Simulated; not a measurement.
# Dielectric function and optical constants of HgS (Metacinnabar), part 2 of 2

What colour and refractive index does HgS (Metacinnabar) have at this level of theory?

DFT, PBE, plane-wave PAW, default files, scalar-relativistic, independent-particle optical response without local fields.

So far. Step 2 (Ground state and bands): There are states at the Fermi level within the smearing, so the occupations stay smeared and the carriers get a Drude term. The cell is left with a pressure of 4.3 GPa, as it stands unrelaxed at this level.

## Step 3: Spectrum

With the density converged, the vertical transitions are summed over the zone.

This step: DFT, PBE, plane-wave PAW, default files, scalar-relativistic, independent-particle optical response without local fields.

Input file input.yaml:

```yaml
crystal:
  lattice:
    - [0.0, 2.92585, 2.92585]
    - [2.92585, 0.0, 2.92585]
    - [2.92585, 2.92585, 0.0]
  atoms:
    - { symbol: Hg, position: [0.0, 0.0, 0.0] }
    - { symbol: S, position: [0.75, 0.75, 0.75] }
kpoints:
  mp_grid: { grid: [9, 9, 9] }
scf:
  occupations: { method: fermi_dirac, width: 0.05 }
hamiltonian:
  xc: pbe
  pseudopotentials: { kind: paw }
output:
  optics:
    e_range: [0, 22]
    de: 0.05
    sigma: 0.15
    drude_damping: 0.1
    nscf_kmesh: { grid: [14, 14, 14] }
    bands: { spectra_wanted_up_to: 22 }
```

The run is started by

```sh
$ dft run input.yaml --threads 4 --pin off --max-ram 8192MiB --backend cpu --events-out ev --progress --plain --runs-dir out
```

Numbers of over 12 decimals in the logs are rounded to 6 here.

What it wrote:

```text
[...]
Crystal: 2 atoms, lattice volume = 50.094 Å³
Basis set: ecut = 420 eV, 941 PW (Γ)
Bands: 17, of which v1, the nominal top of the filled ones, is band 13 counted from 1 (12 counted from 0)
Symmetry: 24 space group operations
[...]
k-points: 35 of 729 (time reversal used)
[...]
SCF iter   1: F=—  HF=-14715.764890 eV  |F-HF|=—  |Δ(HF+E_count)|=         —  Δρ=9.71e-4  dr2=5.69e-4  ethr=1.77e-3  ⟨swp⟩=5.8  Hψ=2986  notcnv=0
[...]
SCF iter   8: F=-14715.765348 eV  HF=-14715.765348 eV  |F-HF|=3.64e-12  |Δ(HF+E_count)|=  1.13e-10  Δρ=7.63e-8  dr2=2.17e-12  ethr=1.00e-12  ⟨swp⟩=3.0  Hψ=1508  notcnv=0
SCF 1 converged in 8 iterations: F = -14715.765348 eV  dr2 = 2.17e-12
[...]
NSCF: frozen V_eff on 104 k-points
output.optics: what the bands over the 44 summed would add to eps1, eps2 and the energy-loss function is held between a lower and an upper bound (6 Lanczos steps). eps1, eps2 and their loss function (loss_summed_bands) are given on every row as the summed bands alone make them. Along an axis, on a row where the two bounds hold the loss function to about 1 % of the greater of itself and 0.5 % of |1/eps|, its cell (loss_completed) is given, with the completed eps1 and eps2 that it is formed of (a cell that is left empty reads nan in the table and null in the record). The two bounds hold it so along every axis on all 440 rows up to 22.000 eV. [rest of the remark cut]
SCF converged after 8 iterations
Free energy (F): -14715.765348 eV
[...]
Internal energy: -14715.764851 eV  (E = F + TS)
E sigma→0 (E₀):  -14715.765100 eV
Entropy (-TS):   -0.000497 eV (-0.248 meV/atom)
Fermi energy:    8.404361 eV
[...]
--- Band table (eV; the first three rows and the last of 35) ---
  k-point 0: bands = [... 9 lower, 2.1461, 7.8897, 8.3334, 8.3334, 8.3334, 14.3337, 14.3337, 14.3337]
  k-point 1: bands = [... 9 lower, 2.1437, 6.9874, 8.2117, 8.2117, 9.0379, 13.9991, 14.5001, 14.5001]
  k-point 2: bands = [... 9 lower, 2.1478, 5.7233, 7.9156, 7.9156, 9.6501, 13.8429, 14.8406, 14.8406]
  k-point 34: bands = [... 9 lower, 2.7731, 3.3226, 5.5235, 6.1538, 12.0704, 13.5549, 14.9839, 16.5761]
```

The job ended after 29 s (4 threads of Intel Xeon Platinum 8488C (Sapphire Rapids), shared host; peak memory 1.3 GiB).

Read-outs, printed or worked out from the files:

* main peak of the optical conductivity above 1 eV, first axis: 6.988 eV
* Drude plasma energy, first axis: 0.3360 eV
* bands summed: 44
* spectra valid up to: 35.47 eV
* program's estimate of the k-sum error in Im epsilon: 0.02 %
* electrons in the f-sum: 18.19

The Im ε, any direction has structure finer than the step of the table below, so its rows give means over 1 eV, whole bins alone (the curve runs from 0.3 to 22 eV). Peaks (eV: height): 2.7: 7.93, 5.5: 9.63, 7.0: 9.56.

The Im ε, any direction by photon energy; means over each step:

```csv
photon energy (eV),"Im ε, any direction"
1,4.20
2,4.82
3,6.67
4,4.51
5,5.24
6,7.01
7,7.46
8,5.59
9,3.40
10,2.56
11,1.59
12,1.45
13,1.64
14,0.964
15,0.718
16,0.663
17,0.614
18,1.09
19,0.828
20,0.588
21,0.572
```

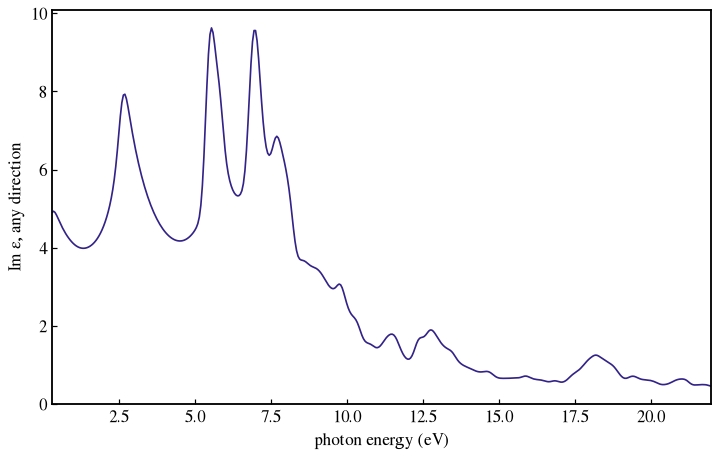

Im ε, any direction, plotted against photon energy.

Table of Re ε, any direction by photon energy:

```csv
photon energy (eV),"Re ε, any direction"
2,8.85
4,4.38
6,1.40
8,-1.86
10,-1.41
12,-0.126
14,-0.231
16,0.337
18,0.790
20,0.409
22,0.549
```

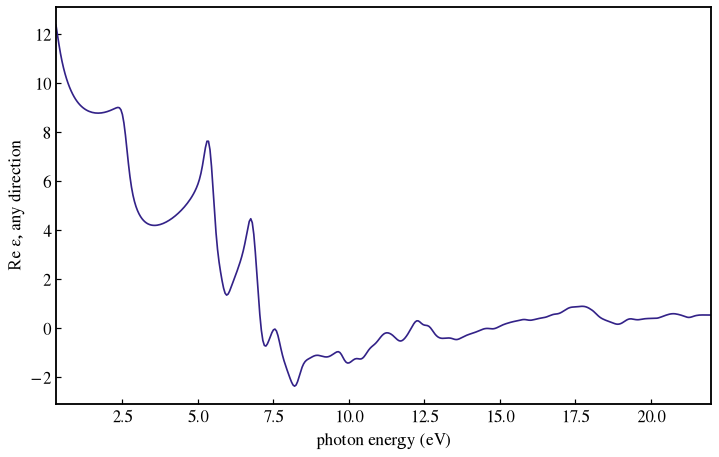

Re ε, any direction against photon energy.

Refractive index n and extinction k against photon energy:

```csv
photon energy (eV),n,k
1,3.11,0.660
2,3.07,0.743
3,2.56,1.31
4,2.30,0.961
5,2.58,0.863
6,2.01,1.62
7,2.35,2.04
8,1.49,2.02
9,1.13,1.54
10,0.875,1.47
11,0.733,0.985
12,0.718,0.801
13,0.822,1.03
14,0.604,0.772
15,0.620,0.540
16,0.744,0.465
17,0.862,0.329
18,1.05,0.557
19,0.697,0.535
20,0.754,0.400
21,0.831,0.386
22,0.794,0.286
```

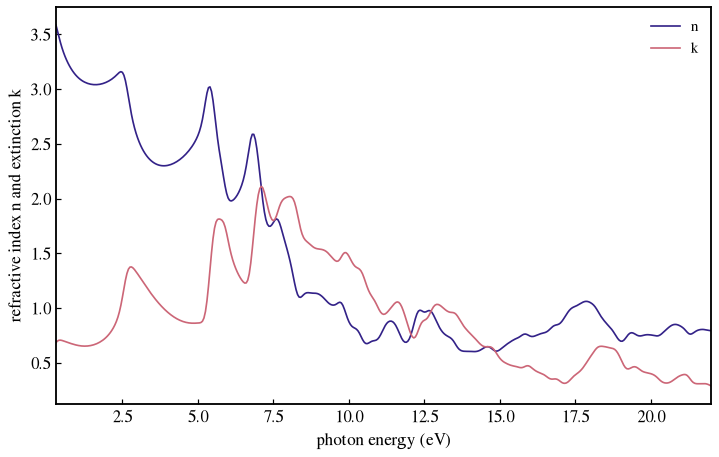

Refractive index n and extinction k, plotted against photon energy.

The loss function −Im 1/ε at q → 0, any direction has structure finer than the step of the table below, so its rows give means over 2 eV, whole bins alone (the curve runs from 0.3 to 22 eV). Peaks (eV: height): 12.1: 0.870, 15.0: 1.47, 19.1: 1.28, 21.3: 1.08.

Loss function −Im 1/ε at q → 0, any direction against energy loss; means over each step:

```csv
energy loss (eV),"loss function −Im 1/ε at q → 0, any direction"
2,0.0532
4,0.106
6,0.111
8,0.180
10,0.359
12,0.623
14,0.981
16,1.14
18,0.717
20,1.07
```

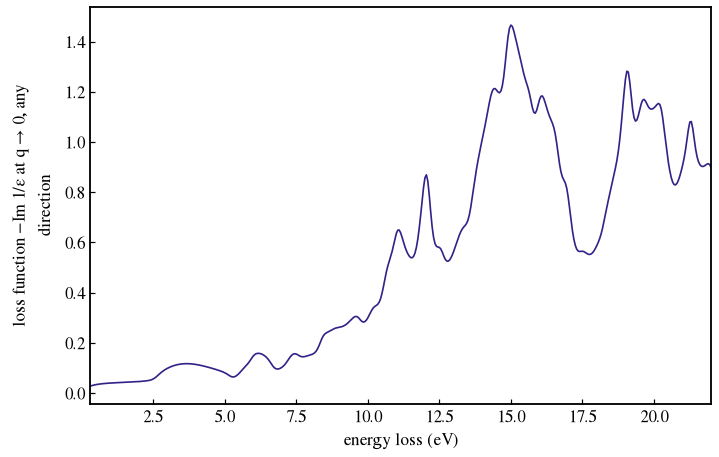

Loss function −Im 1/ε at q → 0, any direction, plotted against energy loss.

Values under 1 per cm are given as 1. The absorption coefficient, any direction by photon energy:

```csv
photon energy (eV),"absorption coefficient, any direction (1/cm)"
2.00,1.5e5
4.00,3.9e5
6.00,9.8e5
8.00,1.6e6
10.00,1.5e6
12.00,9.7e5
14.00,1.1e6
16.00,7.5e5
18.00,1.0e6
20.00,8.1e5
22.00,6.4e5
```

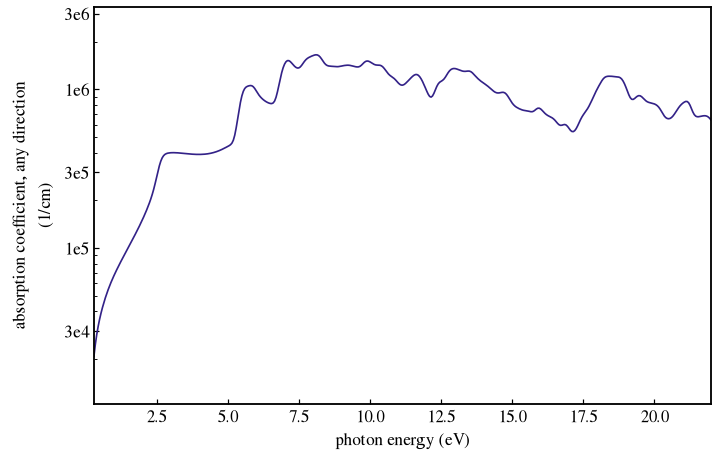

Absorption coefficient, any direction against photon energy.

From ε follow the optical constants at some laser and lamp lines:

```csv
wavelength (nm),n,k,R (%),1/α
1550,3.19,0.675,29.1,183 nm
1064,3.08,0.653,27.8,130 nm
800,3.04,0.664,27.5,96 nm
633,3.06,0.731,28.1,69 nm
532,3.13,0.901,30.0,47 nm
405,2.51,1.288,28.2,25 nm
365,2.36,1.152,25.2,25 nm
```

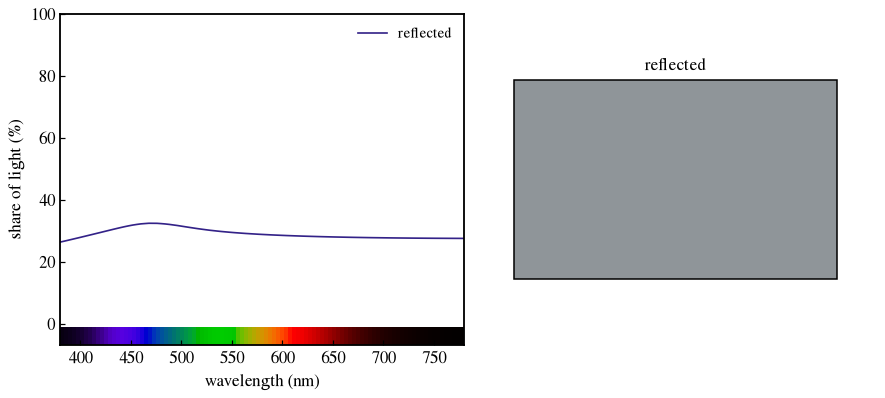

Light reflected across the visible range, with the colour that it makes of daylight (sRGB).

A polished face would reflect 30 % of daylight and look grey (CIE x = 0.303, y = 0.323 under D65).

## Step 4: Results

| Item | Value |
| --- | --- |
| gap on the path | 0 eV |
| main peak of the optical conductivity above 1 eV, first axis | 6.99 eV |
| Drude plasma energy, first axis | 0.336 eV |

In words: At this level (PBE, independent particles) HgS is a semimetal or has a tiny gap, with few carriers whose number hangs on mesh and smearing, and a Drude plasma energy of 0.3 eV; it reflects 29 % at 550 nm. Along x the bare Drude plasma energy is 0.3 eV; Re ε first rises through zero at 12.06 eV, higher, since interband strength adds to the carriers'. A polished face would reflect 30 % of daylight and look grey (CIE x = 0.303, y = 0.323 under D65). In the base run ε includes the program's bounded estimate of what the bands above those summed add. The carriers' damping of 0.1 eV is typed, not computed; at 0.8 eV the carriers give 1 % of Im ε along the first axis; the rest comes from the sum over bands, which at low energy also holds close bands and the noise of the mesh. Spin-orbit coupling is left out although heavy atoms are present. Bands touch or overlap by little at this level, so the carriers are few and their weight hangs on smearing, mesh and functional. The Fermi-Dirac width of 0.05 eV acts as an electron temperature of 580 K in the carriers' term.

[Logs are printed without paths, hosts, clocks, repeated set-up lines and the standing remarks that a program may print on its own settings, such as how far it seeks lower states.]

[Hosts, paths, dates, database ids (printed as entryN), source tags and the programs' standing remarks are cut or masked in the printed files.]
